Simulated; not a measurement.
# Bilayer Bi2TeSe2: surface electronic structure

How far below the vacuum do the levels of bilayer Bi2TeSe2 lie, and where along the normal do they sit?

Calculated with an electronic-structure code; DFT, PBEsol, plane-wave PAW, default files, scalar-relativistic, in the first sound run; inputs show where later runs differ.

## (1) Starting point

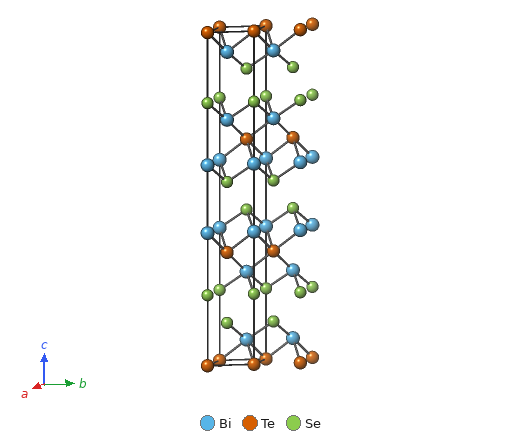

The cell as given, slightly off an axis (bismuth blue, tellurium orange, selenium green). 1×2×1 cells are drawn. This picture shows the conventional cell, with its axes. Bonds to atoms that aren't drawn are left out. Some periodic images of atoms are drawn too.

## (2) The crystal that the slab is cut from

The crystal itself, as given and without relaxation, is the reference for what the surface changes.

Contents of input.yaml:

```yaml
crystal:
  lattice:
    - [2.0915, 1.207528088, 9.7123333333]
    - [-2.0915, 1.207528088, 9.7123333333]
    - [0.0, -2.415056176, 9.7123333333]
  atoms:
    - { symbol: Bi, position: [0.60194, 0.60194, 0.60194] }
    - { symbol: Bi, position: [0.39806, 0.39806, 0.39806] }
    - { symbol: Te, position: [0.0, 0.0, 0.0] }
    - { symbol: Se, position: [0.7884, 0.7884, 0.7884] }
    - { symbol: Se, position: [0.2116, 0.2116, 0.2116] }
kpoints:
  mp_grid: { grid: [6, 6, 6] }
scf:
  occupations: { method: fermi_dirac, width: 0.02 }
  n_extra_bands: 4
hamiltonian:
  xc: pbesol
  pseudopotentials: { kind: paw }
output:
  forces: true
  stress: true
```

Started as:

```console
> dft run input.yaml --threads 4 --pin off --max-ram 14336MiB --backend cpu --events-out ev --progress --plain --runs-dir out
```

Numbers of over 12 decimals in the logs are rounded to 6 here.

Output:

```text
basis.fft_grid_basis auto: the FFT boxes are laid along the combinations [[1, 0, -1], [0, 1, -1], [0, 0, 1]] of the cell's own vectors, 4.183, 4.183 and 10.008 Å long. The dense box has 30×30×72 points. Along the cell's own vectors, as sized, it would have 72×72×72, 5.76 times as many. Of the 12 symmetry operations that the crystal satisfies within crystal.symmetry.tolerance (time reversal apart; of a slab, those tha [...]
scf.n_extra_bands = 4 over 39 filled bands (N_el = 78.0): the run solves 43 bands
Engine: dft, aarch64-unknown-linux-gnu
Pseudopotentials: kind: paw
Pseudopotential: Bi, paw, valence charge 15, recommended cutoff 420 eV (normal), Bi.paw
Pseudopotential: Te, paw, valence charge 16, recommended cutoff 420 eV (normal), Te.paw
Pseudopotential: Se, paw, valence charge 16, recommended cutoff 420 eV (normal), Se.paw
Functional definition: PBEsol
  exchange = pbesol_x
  correlation = pbesol_c
Crystal: 5 atoms, lattice volume = 147.174 Å³
Basis set: ecut = 420 eV, 2835 PW (Γ), FFT grids on a1−a3, a2−a3, a3, exchange–correlation on 60×60×144 points (8 copies of the dense FFT grid, shifted against one another)
Bands: 43, of which v1, the nominal top of the filled ones, is band 39 counted from 1 (38 counted from 0)
Symmetry: 12 space group operations
Space group: R-3m (ITA 166), of the structure as read, at distance tolerance 5.3e-5 Å
k-points: 32 of 216
Non-local potential: Bi, projectors of the file, l = 0: 2, l = 1: 2, l = 2: 2, l = 3: 2
Non-local potential: Te, projectors of the file, l = 0: 2, l = 1: 2, l = 2: 2, l = 3: 2
Non-local potential: Se, projectors of the file, l = 0: 2, l = 1: 2, l = 2: 3, l = 3: 1
PAW form: soft (Blöchl's): semilocal exchange-correlation on the pseudo side does not see the compensation charge
PAW frozen core: Bi, regenerated for the run's functional, and the local potential with it (the file was generated under x = pbe(κ = 0.804, μ = 0.219515), c = pbe(β = 0.066725))
PAW frozen core: Te, regenerated for the run's functional, and the local potential with it (the file was generated under x = pbe(κ = 0.804, μ = 0.219515), c = pbe(β = 0.066725))
PAW frozen core: Se, regenerated for the run's functional, and the local potential with it (the file was generated under x = pbe(κ = 0.804, μ = 0.219515), c = pbe(β = 0.066725))
PAW one-centre angular grid: Bi, 590 points (default); XC on 64 Gauss nodes
PAW one-centre angular grid: Te, 590 points (default); XC on 64 Gauss nodes
PAW one-centre angular grid: Se, 590 points (default); XC on 64 Gauss nodes
Initial density: superposition of atomic densities (neutral atoms: chi_scale 0, normalization atom), corrected by the library's trained network
Initial wavefunctions: pseudopotential atomic-orbital guess
Functional: x = pbesol(κ = 0.804, μ = 0.123457), c = pbesol(β = 0.046)
SCF iter   1: F=—  HF=-42235.086057 eV  |F-HF|=—  |Δ(HF+E_count)|=         —  Δρ=2.83e-3  dr2=3.72e-2  ethr=1.77e-3  ⟨swp⟩=6.9  Hψ=5536  notcnv=0
preconditioner: auto → Resta (q_TF=auto, 2.454 Å⁻¹)  ε∞=5.2  [insulator: Δε(μ)=0.384 eV  Ē_g=7.861 eV  σ=0.020 eV  W_gap=1.00  n_scr=42 (ndim 8)  ℏωp=16.2 eV  f_vac=0.036  D(μ)=0.00/eV (n_scr^D=0)  ε∞_Penn≈5.2]
SCF iter   2: F=—  HF=-42235.077683 eV  |F-HF|=—  |Δ(HF+E_count)|=   8.37e-3  Δρ=1.26e-3  dr2=4.29e-3  ethr=4.77e-5  ⟨swp⟩=3.2  Hψ=2303  notcnv=0
SCF iter   3: F=—  HF=-42235.077112 eV  |F-HF|=—  |Δ(HF+E_count)|=   5.71e-4  Δρ=6.63e-4  dr2=9.48e-4  ethr=5.51e-6  ⟨swp⟩=2.3  Hψ=2101  notcnv=0
SCF iter   4: F=—  HF=-42235.077095 eV  |F-HF|=—  |Δ(HF+E_count)|=   1.65e-5  Δρ=1.88e-4  dr2=6.90e-5  ethr=1.21e-6  ⟨swp⟩=2.1  Hψ=1818  notcnv=0
SCF iter   5: F=—  HF=-42235.077118 eV  |F-HF|=—  |Δ(HF+E_count)|=   2.32e-5  Δρ=5.41e-5  dr2=7.49e-6  ethr=8.85e-8  ⟨swp⟩=2.6  Hψ=2367  notcnv=0
SCF iter   6: F=—  HF=-42235.077123 eV  |F-HF|=—  |Δ(HF+E_count)|=   4.69e-6  Δρ=1.94e-5  dr2=8.63e-7  ethr=9.60e-9  ⟨swp⟩=2.8  Hψ=2532  notcnv=0
SCF iter   7: F=-42235.077124 eV  HF=-42235.077124 eV  |F-HF|=2.67e-8  |Δ(HF+E_count)|=   1.13e-6  Δρ=5.59e-6  dr2=6.81e-8  ethr=1.28e-10  ⟨swp⟩=4.0  Hψ=6463  notcnv=0
SCF 1 converged in 7 iterations: F = -42235.077124 eV  dr2 = 6.81e-8
  greatest PAW one-centre occupation: 1.000 electrons in one spin orbital (limit 2), on the Se atom at site 4 (counted from 0), in its partial waves of l = 2
SCF converged after 7 iterations
Free energy (F): -42235.077124 eV
Harris-Foulkes:  -42235.077124 eV  (|F-HF|=2.67e-8)
Internal energy: -42235.077124 eV  (E = F + TS)
E sigma→0 (E₀):  -42235.077124 eV
Entropy (-TS):   -0.000000 eV (-0.000 meV/atom)
Fermi energy:    9.464105 eV
--- Per-component energies (eV) ---
  E_band       = -1211.245894
  E_kinetic    = 1022.250031
  E_local      = -9159.906332  (includes V_loc(G=0)·N_el)
  E_nonlocal   = -364.890454
  E_hartree    = 4200.946915
  E_xc         = -632.351448
  E_vxc        = -590.626196  (∫ρ·V_xc dr)
  E_paw        = -29339.367198  (= ΣΔE_a)
  E_vpaw       = -519.976054  (= ΣTr[D̂ρ^β])
  E_aug_tail   = -0.002307  (compensation charges beyond the density's cutoff)
  E_ewald      = -7964.327552
  E_core_change = 2.571221  (= ΣΔE_core)
  E_smearing   = -0.000000  (= −TS)
  E_closure    = -0.000000  (closes the sum)
  Σ components = -42235.077124   (vs F -42235.077124, Δ=0.00e0)
--- Forces (eV/Å), atoms counted from 1 ---
  atom   1  Bi     0.00000000     0.00000000    -1.77742083
  atom   2  Bi     0.00000000    -0.00000000     1.77742083
  atom   3  Te     0.00000000    -0.00000000     0.00000000
  atom   4  Se     0.00000000     0.00000000    -0.56192220
  atom   5  Se     0.00000000    -0.00000000     0.56192220
  max |Σ_I F_I| component: 1.11e-16 eV/Å
--- Stress (GPa, compression-positive) ---
        1.738496       0.000000      -0.000000
        0.000000       1.738496      -0.000000
        0.000000      -0.000000       2.052110
  P = ⅓ Tr σ = 1.8430 GPa (18.430 kbar)
```

The job ended after 2.8 s (4 threads of Arm Neoverse V2, shared host; peak memory 0.58 GiB; 10 s of CPU time).

In the SCF lines HF is the Harris–Foulkes energy and dr2 the Hartree energy of the density residual, in eV; the loop may stop once dr2 is under the threshold and the program's other checks hold. Hψ counts applications of the Hamiltonian.

This step gave:

```
free energy         : -42235.0771 eV
Fermi energy        : 9.464 eV
gap by band count   : 0.4288 eV
symmetry operations : 12
pressure            : 1.843 GPa
```

Forces of up to 1.78 eV/Å remain, so this geometry is not at rest at this level. At 1.8 GPa the cell is away from the equilibrium volume of this level: left free, it would expand.

## (3) Relaxing the atoms

System of this step: Bi2TeSe2. The cell holds 10 atoms: 4 Se, 4 Bi and 2 Te. Cell: a = 4.183 Å, b = 4.183 Å, c = 31.806 Å, α = 90.0°, β = 90.0°, γ = 120.0°. It derives from Bi2TeSe2. How the cell was made: sheets cut from a layered crystal; 2 sheets. Regions: L1, 1 atom (1 Se); L2, 1 atom (1 Bi); L3, 1 atom (1 Te); mid, 2 atoms (2 Se); rest, 5 atoms (3 Bi, 1 Te and 1 Se). Vacuum lies along c.

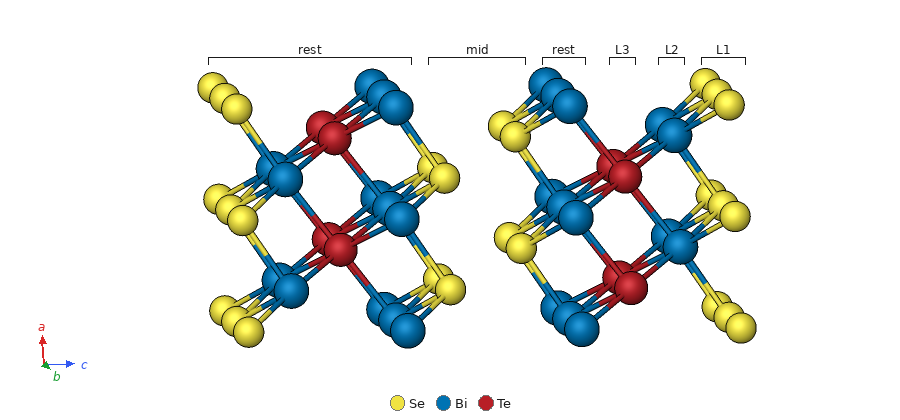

The cell of this step (selenium yellow, bismuth blue, tellurium red). Bonds to atoms that aren't drawn are left out. 2×2×1 cells are drawn. Some periodic images of atoms are drawn too.

The cut or typed positions aren't at rest, and spectra shift with geometry, so the relaxation comes first. A dispersion term is on, which sets the spacing of the sheets.

Contents of input.yaml:

```yaml
crystal:
  lattice:
    - [4.183, 0.0, 0.0]
    - [-2.0915, 3.622584264, 0.0]
    - [0.0, 0.0, 31.8062215999]
  atoms:
    - { symbol: Se, position: [0.0, 0.0, 0.764197078] }
    - { symbol: Bi, position: [0.666666667, 0.333333333, 0.711974488] }
    - { symbol: Te, position: [0.333333333, 0.666666667, 0.652679772] }
    - { symbol: Bi, position: [0.0, 0.0, 0.593385056] }
    - { symbol: Se, position: [0.666666667, 0.333333333, 0.541162467] }
    - { symbol: Se, position: [0.333333333, 0.666666667, 0.458837533] }
    - { symbol: Bi, position: [0.0, 0.0, 0.406614944] }
    - { symbol: Te, position: [0.666666667, 0.333333333, 0.347320228] }
    - { symbol: Bi, position: [0.333333333, 0.666666667, 0.288025512] }
    - { symbol: Se, position: [0.0, 0.0, 0.235802922] }
kpoints:
  mp_grid: { grid: [6, 6, 1] }
scf:
  occupations: { method: fermi_dirac, width: 0.02 }
  n_extra_bands: 10
hamiltonian:
  xc: pbesol
  pseudopotentials: { kind: paw }
  dispersion: d3bj
output:
  forces: true
  write_potential: true
  volumetric_format: []
relax:
  f_tol: 0.03
  max_steps: 45
```

Output:

```text
[...]
Crystal: 10 atoms, lattice volume = 481.968 Å³
Basis set: ecut = 420 eV, 9245 PW (Γ), exchange–correlation on 60×60×432 points (8 copies of the dense FFT grid, shifted against one another)
Bands: 88, of which v1, the nominal top of the filled ones, is band 78 counted from 1 (77 counted from 0)
Symmetry: 12 space group operations
[...]
k-points: 7 of 36
[...]
SCF iter   1: F=—  HF=-84473.633903 eV  |F-HF|=—  |Δ(HF+E_count)|=         —  Δρ=2.25e-3  dr2=7.54e-2  ethr=1.77e-3  ⟨swp⟩=9.0  Hψ=2753  notcnv=0
[...]
SCF iter   7: F=-84473.619671 eV  HF=-84473.619668 eV  |F-HF|=2.25e-6  |Δ(HF+E_count)|=   1.30e-5  Δρ=1.55e-5  dr2=2.04e-6  ethr=1.44e-8  ⟨swp⟩=12.7  Hψ=6440  notcnv=0
SCF 1 converged in 7 iterations: F = -84473.619671 eV  dr2 = 2.04e-6
[...]
relax step   1: F+E_penalty+E_count = -84473.61967060 eV  Δ(F+E_penalty+E_count) = +0.000e0 eV  max|allowed force component| = 1.813e0 eV/Å  Δτ_max = 0.0000 Å  (7 SCF iters, dr2 threshold 2.25e-5 eV, accepted)
[...]
iter 1 solved again at ethr=7.38e-4 eV; its pass at ethr=3.10e-3 eV (dr2=1.15e0 eV) is discarded
[...]
SCF iter   7: F=-84474.176204 eV  HF=-84474.176195 eV  |F-HF|=9.19e-6  |Δ(HF+E_count)|=   9.07e-5  Δρ=4.14e-5  dr2=1.15e-5  ethr=6.41e-8  ⟨swp⟩=12.0  Hψ=6115  notcnv=0
SCF 2 converged in 7 iterations: F = -84474.176204 eV  dr2 = 1.15e-5
relax step   2: F+E_penalty+E_count = -84474.17620387 eV  Δ(F+E_penalty+E_count) = -5.565e-1 eV  max|allowed force component| = 5.586e-1 eV/Å  Δτ_max = 0.1948 Å  (7 SCF iters, dr2 threshold 1.00e-4 eV, accepted)
[...]
SCF iter   7: F=-84474.287534 eV  HF=-84474.287533 eV  |F-HF|=8.19e-7  |Δ(HF+E_count)|=   1.37e-5  Δρ=2.17e-5  dr2=3.06e-6  ethr=1.25e-8  ⟨swp⟩=12.4  Hψ=6117  notcnv=0
SCF 3 converged in 7 iterations: F = -84474.287534 eV  dr2 = 3.06e-6
relax step   3: F+E_penalty+E_count = -84474.28753424 eV  Δ(F+E_penalty+E_count) = -1.113e-1 eV  max|allowed force component| = 1.071e-1 eV/Å  Δτ_max = 0.1922 Å  (7 SCF iters, dr2 threshold 1.95e-5 eV, accepted)
[...]
relax step   4: F+E_penalty+E_count = -84474.29520245 eV  Δ(F+E_penalty+E_count) = -7.668e-3 eV  max|allowed force component| = 3.148e-2 eV/Å  Δτ_max = 0.0859 Å  (8 SCF iters, accepted)
SCF iter   1: F=—  HF=-84474.295894 eV  |F-HF|=—  |Δ(HF+E_count)|=         —  Δρ=1.49e-4  dr2=1.57e-3  ethr=4.83e-7  ⟨swp⟩=3.1  Hψ=1329  notcnv=0  defer=28
[...]
SCF iter   6: F=-84474.295548 eV  HF=-84474.295548 eV  |F-HF|=2.76e-8  |Δ(HF+E_count)|=   9.33e-8  Δρ=2.94e-6  dr2=3.77e-8  ethr=6.41e-11  ⟨swp⟩=11.3  Hψ=4833  notcnv=0
SCF 5 converged in 6 iterations: F = -84474.295548 eV  dr2 = 3.77e-8
relax step   5: F+E_penalty+E_count = -84474.29554847 eV  Δ(F+E_penalty+E_count) = -3.460e-4 eV  max|allowed force component| = 5.475e-3 eV/Å  Δτ_max = 0.0070 Å  (6 SCF iters, accepted)
NSCF: frozen V_eff on 7 k-points
the band table was solved once a step of the walk had ended and its energy, with any forces and stress, was formed, with the checks that follow a solve (2867 applications of the Hamiltonian). They found nothing against the state; the energy, forces and stress were not computed again (output.eigenvalues in the input reference)
WARN: The output density's exchange-correlation potential varies sharply where the density is thin. Do not read a vacuum level from v_tot or v_xc, or from such a field of the output density. On a cell that repeats whose density bears no net charge and no dipole along the vacuum's axis use v_es (v_loc + v_h of the components); under efield.dipole_correction with no amplitude use v_es + v_field, which holds any externa [...]
SCF converged after 6 iterations
Free energy (F): -84474.295548 eV
[...]
Internal energy: -84474.295548 eV  (E = F + TS)
E sigma→0 (E₀):  -84474.295548 eV
Fermi energy:    3.799541 eV
[...]
--- Forces (eV/Å), atoms counted from 1 ---
  atom   1  Se     0.00000000    -0.00000000     0.00126186
  atom   2  Bi     0.00000000     0.00000000     0.00158236
  atom   3  Te    -0.00000000    -0.00000000    -0.00547532
  atom   4  Bi    -0.00000000    -0.00000000     0.00401104
  atom   5  Se     0.00000000     0.00000000    -0.00266411
  atom   6  Se     0.00000000    -0.00000000     0.00266411
  atom   7  Bi    -0.00000000     0.00000000    -0.00401104
  atom   8  Te     0.00000000     0.00000000     0.00547532
  atom   9  Bi     0.00000000    -0.00000000    -0.00158236
  atom  10  Se     0.00000000     0.00000000    -0.00126186
  max |Σ_I F_I| component: 1.85e-17 eV/Å
--- Band table (eV; the first three rows and the last of 7) ---
  k-point 0: bands = [... 74 lower, 2.7593, 2.8509, 2.8509, 3.4577, 4.1414, 4.3954, 4.8038, 4.8038, ... 6 higher]
  k-point 1: bands = [... 74 lower, 2.7759, 2.8473, 3.0925, 3.2145, 4.4238, 4.7349, 5.1374, 5.2693, ... 6 higher]
  k-point 2: bands = [... 74 lower, 2.4025, 2.6276, 2.6988, 3.0660, 4.5690, 5.0212, 5.3837, 5.4492, ... 6 higher]
  k-point 6: bands = [... 74 lower, 2.2438, 2.7483, 2.7483, 3.0263, 5.3125, 5.3125, 5.5845, 6.0681, ... 6 higher]
--- Relaxed structure (5 steps of the walk, 5 accepted, 0 SCFs on fresh bases) ---
  F+E_penalty+E_count = -84474.29554847 eV   max|allowed force component| = 5.475e-3 eV/Å
  atoms:
    - { symbol: Se, position: [-3.9790508676217976e-18, 0, 0.760115] }
    - { symbol: Bi, position: [0.666667, 0.333333, 0.712735] }
    - { symbol: Te, position: [0.333333, 0.666667, 0.647084] }
    - { symbol: Bi, position: [-1.0982960495722384e-17, 0, 0.582118] }
    - { symbol: Se, position: [0.666667, 0.333333, 0.534111] }
    - { symbol: Se, position: [0.333333, 0.666667, 0.465889] }
    - { symbol: Bi, position: [1.0982960495722384e-17, 0, 0.417882] }
    - { symbol: Te, position: [0.666667, 0.333333, 0.352916] }
    - { symbol: Bi, position: [0.333333, 0.666667, 0.287265] }
    - { symbol: Se, position: [3.979050867621797e-18, 0, 0.239885] }
```

Run time: 20 s. Hardware: 4 threads; peak memory 1.3 GiB; 79 s of CPU time.

The steps of the relaxation:

| step | energy less that of the first step (eV) | largest force component (eV/Å) |
| --- | --- | --- |
| 1 | 0.0000 | 1.8130 |
| 2 | -0.5565 | 0.5586 |
| 3 | -0.6679 | 0.1071 |
| 4 | -0.6755 | 0.0315 |
| 5 | -0.6759 | 0.0055 |

Forces are held to the 12 operations that the run works with; a distortion that breaks them can't arise in this run.

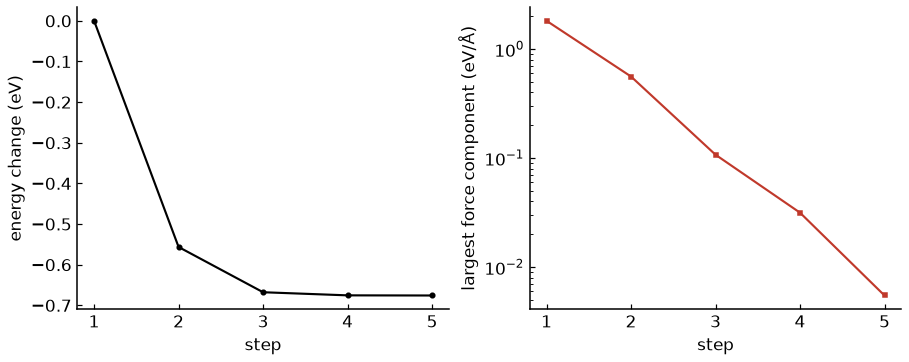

Energy and largest force along the relaxation.

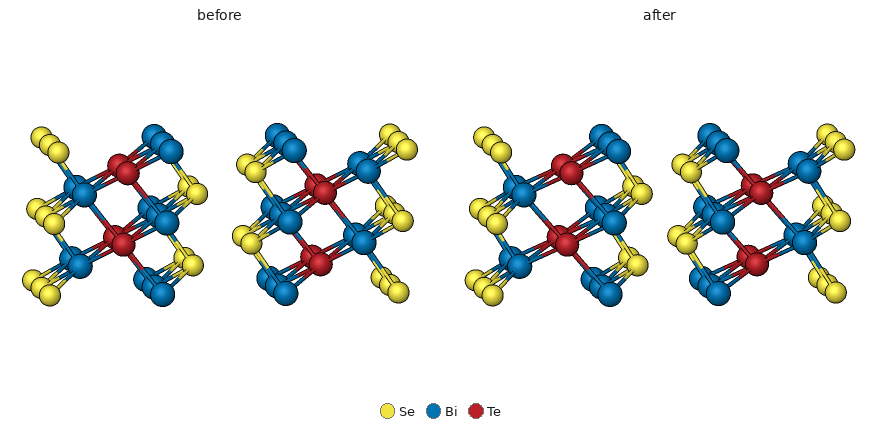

The structure before and after the relaxation, drawn at the same scale. Bonds to atoms that aren't drawn are left out.

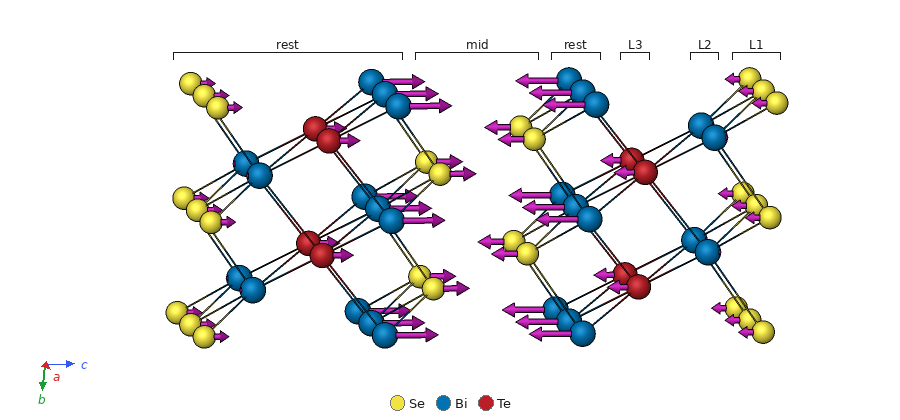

Displacements in the relaxation, exaggerated; the longest in the cell stands for 0.36 Å. Bonds to atoms that aren't drawn are left out. 2×2×1 cells are drawn. Some periodic images of atoms are drawn too.

The atoms that moved most (Å):

| atom | dx | dy | dz | length |
| --- | --- | --- | --- | --- |
| Bi7 | 0.000 | 0.000 | 0.358 | 0.358 |
| Bi4 | 0.000 | 0.000 | -0.358 | 0.358 |
| Se5 | 0.000 | 0.000 | -0.224 | 0.224 |
| Se6 | 0.000 | 0.000 | 0.224 | 0.224 |
| Te8 | 0.000 | 0.000 | 0.178 | 0.178 |
| Te3 | 0.000 | 0.000 | -0.178 | 0.178 |
| Se1 | 0.000 | 0.000 | -0.130 | 0.130 |
| Se10 | 0.000 | 0.000 | 0.130 | 0.130 |

Numbers from this step:

```
free energy                                                         : -84474.2955 eV
Fermi energy                                                        : 3.800 eV
gap on the k-mesh                                                   : 0.6838 eV
ionisation potential, upper face                                    : 5.530 eV
upper vacuum level less the lowest empty level (Kohn–Sham affinity) : 4.846 eV
ionisation potential, lower face                                    : 5.530 eV
```

The relaxation ends 68 meV an atom lower, with a largest force component of 0.0055 eV/Å.

[end of part 1 of 4]

[Logs are printed without paths, hosts, clocks, repeated set-up lines and the standing remarks that a program may print on its own settings, such as how far it seeks lower states.]

[Hosts, paths, dates, database ids (printed as entryN), source tags and the programs' standing remarks are cut or masked in the printed files.]

[Maps of the electrostatic potential energy from the program leave out the sawtooth potential of an applied field or a dipole correction, so their vacuum need not be flat; work functions include it.]
